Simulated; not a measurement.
# F on a Ta(110) slab cut from the Im-3m phase: a line through an energy map

Aim: follow the energy of F on a Ta(110) slab cut from the Im-3m phase (3 atoms of substrate and one adsorbate in a 1 × 1 cell) along one coordinate, height of F4 above the plane of Ta3, with the other held at position of F4 along the second surface vector, from above Ta3 = 0.94 Å.

Method: DFT LDA, scalar-relativistic, plane waves, PAW.

7 further runs of the same task are left out: 1 that didn't finish, 6 set aside as unsound or not needed. Runs told in other sessions of the task aren't counted.

**1. Starting point**

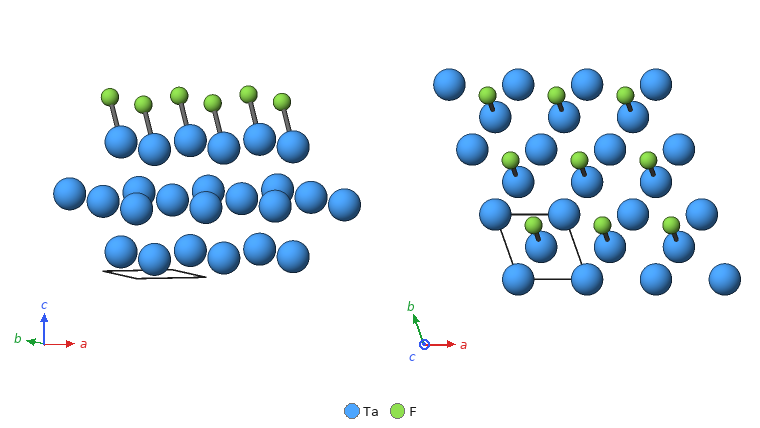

Start, viewed from the side (left, normal up) and from above (right); tantalum blue, fluorine green; 3×3 surface cells (two deep in side views), with atoms on the cell's edges repeated; the outline under the slab is one cell, and the vacuum is left out.

Coordinates:

```
CELL_PARAMETERS angstrom
2.81705 0.00000 0.00000
-0.93902 2.65594 0.00000
0.00000 0.00000 21.44442
ATOMIC_POSITIONS crystal
Ta 0.50000 0.50000 0.18653
Ta 0.00000 0.00000 0.29016
Ta 0.50000 0.50000 0.39378
F 0.50000 0.83333 0.47352
```

This is the geometry of the first run shown, built on a cell relaxed beforehand with the same method.

**2. The scan**

Atoms count from 1 in the order of the input.

F is moved along a line over the surface and along the normal, above a rigid substrate.

The axes are (1) position of F4 along the second surface vector, from above Ta3: 6 values from 0.00 to 2.35 Å, periodic; (2) height of F4 above the plane of Ta3: 7 values from 1.35 to 4.03 Å.

Nothing else is relaxed. Points are written as (first, second).

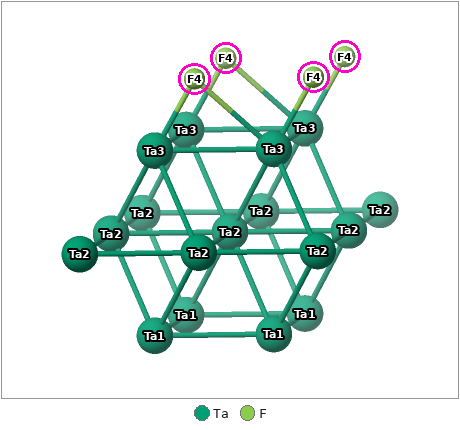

The geometry at (0.94 Å, 1.71 Å). Rings mark the moved atoms.

**3. Grid point (0.94 Å, 1.71 Å)**

The cell repeats along c, and a dipole correction in the vacuum removes the field between the copies.

The input, input.yaml:

```yaml
crystal:
  lattice:
    - [2.8170508358, 0.0, 0.0]
    - [-0.9390169453, 2.6559409986, 0.0]
    - [0.0, 0.0, 21.4444204446]
  atoms:
    - { symbol: Ta, position: [0.5, 0.5, 0.1865287062] }
    - { symbol: Ta, position: [0.0, 0.0, 0.2901575819] }
    - { symbol: Ta, position: [0.5, 0.5, 0.393781705] }
    - { symbol: F, position: [0.5, 0.8333333333, 0.4735227268], spin: 1.0 }
basis:
  ecutwfc: 420
kpoints:
  mp_grid: { grid: [10, 10, 1] }
hamiltonian:
  xc: lda
  pseudopotentials: { kind: paw, paw: { folder: soft_1 } }
scf:
  occupations: { method: gaussian, width: 0.1 }
output:
  forces: true
  eigenvalues: true
  populations: true
magnetization:
  spin_polarized: true
efield:
  axis: 3
  dipole_correction: true
  ramp_width: 0.04
```

On the command line:

```console
$ dft run input.yaml --threads 1 --pin off --max-ram 3072MiB --backend cpu --events-out ev --progress --plain --runs-dir out
```

Output, cut to the lines that bear on the results:

```text
Warning: <dir> the record states the generating functional pbe (its physics header spells it `PBE`), which answers neither for hamiltonian.xc's functional nor for the lda family's — results may be inconsistent (PPs are generated against a specific XC)
[...]
Warning: RAYON_NUM_THREADS=1 ignored (pool sized by the plan → 1); use --threads N
[...]
Pseudopotentials: kind: paw
Pseudopotential: Ta, paw, valence charge 13, recommended cutoff 420 eV (normal), <dir>
Pseudopotential: F, paw, valence charge 7, recommended cutoff 420 eV (normal), <dir>
Functional definition: SPW92
[...]
Crystal: 4 atoms, lattice volume = 160.445 Å³
Basis set: ecut = 420 eV, 3149 PW (Γ)
Bands: 29, of which v1, the nominal top of the filled ones, is band 23 counted from 1 (22 counted from 0)
Symmetry: 1 space group operations
k-points: 52 of 100 (time reversal used)
[...]
Starting moments: Σ|m| = 1 μB on 1 of 4 sites
[...]
SCF iter   1: F=—  HF=-29844.477773 eV  |F-HF|=—  |Δ(HF+E_count)|=         —  Δρ=3.82e-2 (↑3.01e-2 ↓3.82e-2)  dr2=2.06e1  dr2_m=1.07e0  M=0.012 μB ∫|m|=0.136 μB  β_m=0.30  ethr=3.10e-3  p=0.000 e·Å  D=5.20e-7 V/Å  ΔV_dip=-0.00 eV  dr2_dipole=7.52e-1  V_vac-E_F(+/−)=7.90/7.90 eV  ⟨swp⟩=8.0 [...]
spin=Collinear: LDOS preconditioning applied to the charge; magnetization (m = ρ↑ − ρ↓) channel mixes plain (no charge-response kernel on spin).
[...]
density mixer auto → msr1: a metal under ldos (density of states about μ 1.37 of a free-electron gas's, 14 screened modes)
[...]
SCF iter  12: F=-29842.760148 eV  HF=-29842.760148 eV  |F-HF|=1.46e-11  |Δ(HF+E_count)|=   1.16e-9  Δρ=1.26e-7 (↑1.26e-7 ↓9.89e-8)  dr2=1.72e-10  dr2_m=6.84e-12  M=-0.000 μB ∫|m|=0.000 μB  ethr=4.40e-12  p=-0.071 e·Å  D=-7.96e-2 V/Å  ΔV_dip=1.71 eV  dr2_dipole=3.66e-11  [...]
WARN: the starting moments were not kept: the SCF closed with an absolute magnetisation of 5.4e-6 μB, where they sum to 1 μB in size (1 site). That is at most 0.1 of that sum. Measured as dr2_m measures the in/out step, that magnetisation stands 1.9e-12 eV from none, at or under the [...]
SCF converged after 12 iterations
Magnetization: -0.0000 μB (23.0000 up, 23.0000 down)
Absolute magnetization: 0.0000 μB (∫|ρ↑−ρ↓|, with the PAW one-centre terms)
Spin contamination: 0.0000 ħ² per cell (⟨S²⟩ above its minimum at these occupations)
Per-site moments (μB) at R_I (Å): [(-1.2026055666773324e-6, 1.1359641288399693), (-9.678502506268641e-7, 1.1359302037903518), (-4.0466712880307135e-7, 0.8047295467426279), (2.0792934904385172e-7, 0.8047295467426279)]
Free energy (F): -29842.760148 eV
[...]
E sigma→0 (E₀):  -29842.751340 eV
Entropy (-TS):   -0.017616 eV (-4.404 meV/atom)
Fermi energy:    2.907475 eV
Dipole field:    D = -0.079570 V/Å  (p = -0.070553 e·Å, saw-weighted, corrected)
Work function:   Φ+ = 6.7252 eV   Φ− = 5.0188 eV
Levels:          The Fermi level and band energies are counted from a zero that moves with the ramp; work functions are not
[...]
--- Forces (eV/Å), atoms counted from 1 ---
  atom   1  Ta     0.04388882     0.05005125     0.06029386
  atom   2  Ta    -0.02572050    -0.27939510    -0.50333276
  atom   3  Ta     0.07300504    -0.29862119     1.19583121
  atom   4  F     -0.09117894     0.52796583    -0.75215211
[...]
--- Band table (eV; the first three rows and the last of 104) ---
[...]
--- Löwdin populations: 4 sites ---
  site symbol       q [e]    m [muB]
     0     Ta     12.9820    -0.0000
     1     Ta     12.9018    -0.0000
     2     Ta     12.4818    -0.0000
     3      F      7.3783     0.0000
  spilling = 0.005565 (of n_electrons = 46.000000)
```

Wall time 75 s (1 thread of Arm Neoverse V1, shared host); peak memory 0.56 GiB.

This gives work function 6.73 eV (top face), 5.02 eV (bottom face); dipole along +c -0.071 e·Å per cell.

**4. The run at (0.94 Å, 2.07 Å)**

Changes to input.yaml since step 3:

```diff
@@ -9,3 +9,3 @@
     - { symbol: Ta, position: [0.5, 0.5, 0.393781705] }
-    - { symbol: F, position: [0.5, 0.8333333333, 0.4735227268], spin: 1.0 }
+    - { symbol: F, position: [0.5, 0.8333333333, 0.4903103104], spin: 1.0 }
 basis:
```

On the command line:

```console
$ dft run input.yaml --threads 1 --pin off --max-ram 3072MiB --backend cpu --events-out ev --progress --plain --runs-dir out
```

Output, cut to the lines that bear on the results:

```text
Warning: <dir> the record states the generating functional pbe (its physics header spells it `PBE`), which answers neither for hamiltonian.xc's functional nor for the lda family's — results may be inconsistent (PPs are generated against a specific XC)
[...]
Warning: RAYON_NUM_THREADS=1 ignored (pool sized by the plan → 1); use --threads N
[...]
Pseudopotentials: kind: paw
Pseudopotential: Ta, paw, valence charge 13, recommended cutoff 420 eV (normal), <dir>
Pseudopotential: F, paw, valence charge 7, recommended cutoff 420 eV (normal), <dir>
Functional definition: SPW92
[...]
Crystal: 4 atoms, lattice volume = 160.445 Å³
Basis set: ecut = 420 eV, 3149 PW (Γ)
Bands: 29, of which v1, the nominal top of the filled ones, is band 23 counted from 1 (22 counted from 0)
Symmetry: 1 space group operations
k-points: 52 of 100 (time reversal used)
[...]
Starting moments: Σ|m| = 1 μB on 1 of 4 sites
[...]
WARN: the starting moments were not kept: the SCF closed with an absolute magnetisation of 9.9e-6 μB, where they sum to 1 μB in size (1 site). That is at most 0.1 of that sum. Measured as dr2_m measures the in/out step, that magnetisation stands 6.3e-12 eV from none, at or under the [...]
Absolute magnetization: 0.0000 μB (∫|ρ↑−ρ↓|, with the PAW one-centre terms)
Spin contamination: 0.0000 ħ² per cell (⟨S²⟩ above its minimum at these occupations)
Per-site moments (μB) at R_I (Å): [(-2.3779707094300707e-6, 1.1359641288399693), (-1.6404906966302447e-6, 1.1359302037903518), (-1.3032039344676473e-6, 0.9376237352246971), (-5.3355901897687565e-8, 0.9376237352246971)]
Free energy (F): -29841.658821 eV
[...]
E sigma→0 (E₀):  -29841.649213 eV
Entropy (-TS):   -0.019215 eV (-4.804 meV/atom)
Fermi energy:    1.880569 eV
Dipole field:    D = -0.203700 V/Å  (p = -0.180616 e·Å, saw-weighted, corrected)
Work function:   Φ+ = 9.3959 eV   Φ− = 5.0276 eV
Levels:          The Fermi level and band energies are counted from a zero that moves with the ramp; work functions are not
[...]
--- Forces (eV/Å), atoms counted from 1 ---
  atom   1  Ta     0.02164226     0.02511937     0.04236561
  atom   2  Ta     0.00328435    -0.13257207    -0.41405161
  atom   3  Ta    -0.15743390     0.51354482     4.74356902
  atom   4  F      0.13251004    -0.40605624    -4.37244503
[...]
--- Band table (eV; the first three rows and the last of 104) ---
[...]
--- Löwdin populations: 4 sites ---
  site symbol       q [e]    m [muB]
     0     Ta     12.9823    -0.0000
     1     Ta     12.8946    -0.0000
     2     Ta     12.4885    -0.0000
     3      F      7.3772    -0.0000
  spilling = 0.005596 (of n_electrons = 46.000000)
```

Wall time 76 s (1 thread of Arm Neoverse V1, shared host); peak memory 0.56 GiB.

Read from this run: work function 9.40 eV (top face), 5.03 eV (bottom face); dipole along +c -0.181 e·Å per cell.

**5. The run at (0.94 Å, 2.43 Å)**

Changes to input.yaml since step 4:

```diff
@@ -9,3 +9,3 @@
     - { symbol: Ta, position: [0.5, 0.5, 0.393781705] }
-    - { symbol: F, position: [0.5, 0.8333333333, 0.4903103104], spin: 1.0 }
+    - { symbol: F, position: [0.5, 0.8333333333, 0.507097894], spin: 1.0 }
 basis:
```

On the command line:

```console
$ dft run input.yaml --threads 1 --pin off --max-ram 3072MiB --backend cpu --events-out ev --progress --plain --runs-dir out
```

Output, cut to the lines that bear on the results:

```text
[...]
WARN: the starting moments were not kept: the SCF closed with an absolute magnetisation of 1.5e-5 μB, where they sum to 1 μB in size (1 site). That is at most 0.1 of that sum. Measured as dr2_m measures the in/out step, that magnetisation stands 3.4e-11 eV from none, at or under the [...]
SCF converged after 14 iterations
Magnetization: 0.0000 μB (23.0000 up, 23.0000 down)
Absolute magnetization: 0.0000 μB (∫|ρ↑−ρ↓|, with the PAW one-centre terms)
Spin contamination: 0.0000 ħ² per cell (⟨S²⟩ above its minimum at these occupations)
Per-site moments (μB) at R_I (Å): [(3.2287193651694442e-6, 1.1359641288399693), (1.8142646494140804e-6, 1.1359302037903518), (2.1815486341258647e-6, 1.0746122065888866), (3.0995917475178804e-6, 1.0746122065888866)]
Free energy (F): -29840.053431 eV
[...]
E sigma→0 (E₀):  -29840.042044 eV
Entropy (-TS):   -0.022775 eV (-5.694 meV/atom)
Fermi energy:    1.377846 eV
Dipole field:    D = -0.265519 V/Å  (p = -0.235430 e·Å, saw-weighted, corrected)
Work function:   Φ+ = 10.7162 eV   Φ− = 5.0223 eV
Levels:          The Fermi level and band energies are counted from a zero that moves with the ramp; work functions are not
[...]
--- Forces (eV/Å), atoms counted from 1 ---
  atom   1  Ta     0.00882331     0.01324931     0.02359004
  atom   2  Ta     0.01338025    -0.06231191    -0.29956093
  atom   3  Ta    -0.09276977     0.34521935     4.42585427
  atom   4  F      0.07056537    -0.29615573    -4.14961775
[...]
--- Band table (eV; the first three rows and the last of 104) ---
[...]
--- Löwdin populations: 4 sites ---
  site symbol       q [e]    m [muB]
     0     Ta     12.9813     0.0000
     1     Ta     12.8816     0.0000
     2     Ta     12.5629     0.0000
     3      F      7.3225     0.0000
  spilling = 0.005469 (of n_electrons = 46.000000)
```

Wall time 85 s (1 thread of Arm Neoverse V1, shared host); peak memory 0.56 GiB.

Read from this run: work function 10.72 eV (top face), 5.02 eV (bottom face); dipole along +c -0.235 e·Å per cell.

**6. The run at (0.94 Å, 2.83 Å)**

Changes to input.yaml since step 5:

```diff
@@ -9,3 +9,3 @@
     - { symbol: Ta, position: [0.5, 0.5, 0.393781705] }
-    - { symbol: F, position: [0.5, 0.8333333333, 0.507097894], spin: 1.0 }
+    - { symbol: F, position: [0.5, 0.8333333333, 0.5257507646], spin: 1.0 }
 basis:
```

On the command line:

```console
$ dft run input.yaml --threads 1 --pin off --max-ram 3072MiB --backend cpu --events-out ev --progress --plain --runs-dir out
```

Output, cut to the lines that bear on the results:

```text
Warning: <dir> the record states the generating functional pbe (its physics header spells it `PBE`), which answers neither for hamiltonian.xc's functional nor for the lda family's — results may be inconsistent (PPs are generated against a specific XC)
[...]
Warning: RAYON_NUM_THREADS=1 ignored (pool sized by the plan → 1); use --threads N
[...]
Pseudopotentials: kind: paw
Pseudopotential: Ta, paw, valence charge 13, recommended cutoff 420 eV (normal), <dir>
Pseudopotential: F, paw, valence charge 7, recommended cutoff 420 eV (normal), <dir>
Functional definition: SPW92
[...]
Crystal: 4 atoms, lattice volume = 160.445 Å³
Basis set: ecut = 420 eV, 3149 PW (Γ)
Bands: 29, of which v1, the nominal top of the filled ones, is band 23 counted from 1 (22 counted from 0)
Symmetry: 1 space group operations
k-points: 52 of 100 (time reversal used)
[...]
Starting moments: Σ|m| = 1 μB on 1 of 4 sites
[...]
Per-site moments (μB) at R_I (Å): [(-0.0032589755188632205, 1.1359641288399693), (-0.0006190372041579415, 1.1359302037903518), (0.010928337976289594, 1.1359302037903518), (0.486898239335415, 1.1620334697675)]
Free energy (F): -29838.791343 eV
[...]
E sigma→0 (E₀):  -29838.777939 eV
Entropy (-TS):   -0.026809 eV (-6.702 meV/atom)
Fermi energy:    1.437669 eV
Dipole field:    D = -0.265633 V/Å  (p = -0.235531 e·Å, saw-weighted, corrected)
Work function:   Φ+ = 10.6877 eV   Φ− = 4.9913 eV
Levels:          The Fermi level and band energies are counted from a zero that moves with the ramp; work functions are not
[...]
--- Forces (eV/Å), atoms counted from 1 ---
  atom   1  Ta     0.00362326     0.00313796     0.01464134
  atom   2  Ta     0.00710940    -0.03200453    -0.18013130
  atom   3  Ta    -0.02806208     0.14095221     2.44677051
  atom   4  F      0.01732792    -0.11205507    -2.28204655
[...]
--- Band table (eV; the first three rows and the last of 104) ---
[...]
--- Löwdin populations: 4 sites ---
  site symbol       q [e]    m [muB]
     0     Ta     12.9816    -0.0051
     1     Ta     12.8524    -0.0047
     2     Ta     12.6799     0.0033
     3      F      7.2517     0.4887
  spilling = 0.005094 (of n_electrons = 46.000000)
```

Run time: 2.3 min. Hardware: 1 thread of Arm Neoverse V1, shared host; peak memory 0.57 GiB.

This gives work function 10.69 eV (top face), 4.99 eV (bottom face); dipole along +c -0.236 e·Å per cell.

**7. The run at (0.94 Å, 3.33 Å)**

Changes to input.yaml since step 6:

```diff
@@ -9,3 +9,3 @@
     - { symbol: Ta, position: [0.5, 0.5, 0.393781705] }
-    - { symbol: F, position: [0.5, 0.8333333333, 0.5257507646], spin: 1.0 }
+    - { symbol: F, position: [0.5, 0.8333333333, 0.5490668528], spin: 1.0 }
 basis:
```

On the command line:

```console
$ dft run input.yaml --threads 1 --pin off --max-ram 3072MiB --backend cpu --events-out ev --progress --plain --runs-dir out
```

Output, cut to the lines that bear on the results:

```text
[...]
SCF converged after 21 iterations
an eigenvalue changed by more than its tolerance at an iteration that met the thresholds in force, so the SCF went on 5 times, its first undamped step at iteration 16: the last check found none over its tolerance
Magnetization: 0.7221 μB (23.3611 up, 22.6389 down)
Absolute magnetization: 0.7923 μB (∫|ρ↑−ρ↓|, with the PAW one-centre terms)
Spin contamination: 0.0685 ħ² per cell (⟨S²⟩ above its minimum at these occupations)
Per-site moments (μB) at R_I (Å): [(-0.002642506561797099, 1.1359641288399693), (-0.0019472196266876781, 1.1359302037903518), (0.01903781512067876, 1.1359302037903518), (0.7203221217681745, 1.1620334697675)]
Free energy (F): -29837.998786 eV
[...]
E sigma→0 (E₀):  -29837.986774 eV
Entropy (-TS):   -0.024024 eV (-6.006 meV/atom)
Fermi energy:    1.437292 eV
Dipole field:    D = -0.270060 V/Å  (p = -0.239457 e·Å, saw-weighted, corrected)
Work function:   Φ+ = 10.7720 eV   Φ− = 4.9807 eV
Levels:          The Fermi level and band energies are counted from a zero that moves with the ramp; work functions are not
[...]
--- Forces (eV/Å), atoms counted from 1 ---
  atom   1  Ta     0.00095140     0.00079150     0.01372880
  atom   2  Ta     0.00302657    -0.01185156    -0.09241186
  atom   3  Ta    -0.00646444     0.04517345     1.14428670
  atom   4  F      0.00248499    -0.03411633    -1.06509133
[...]
--- Band table (eV; the first three rows and the last of 104) ---
[...]
--- Löwdin populations: 4 sites ---
  site symbol       q [e]    m [muB]
     0     Ta     12.9814    -0.0050
     1     Ta     12.8374    -0.0064
     2     Ta     12.7747     0.0217
     3      F      7.1860     0.7181
  spilling = 0.004794 (of n_electrons = 46.000000)
```

Wall time 2.1 min (1 thread of Arm Neoverse V1, shared host); peak memory 0.6 GiB.

This gives work function 10.77 eV (top face), 4.98 eV (bottom face); dipole along +c -0.239 e·Å per cell.

(Part 1 of 2 ends here.)
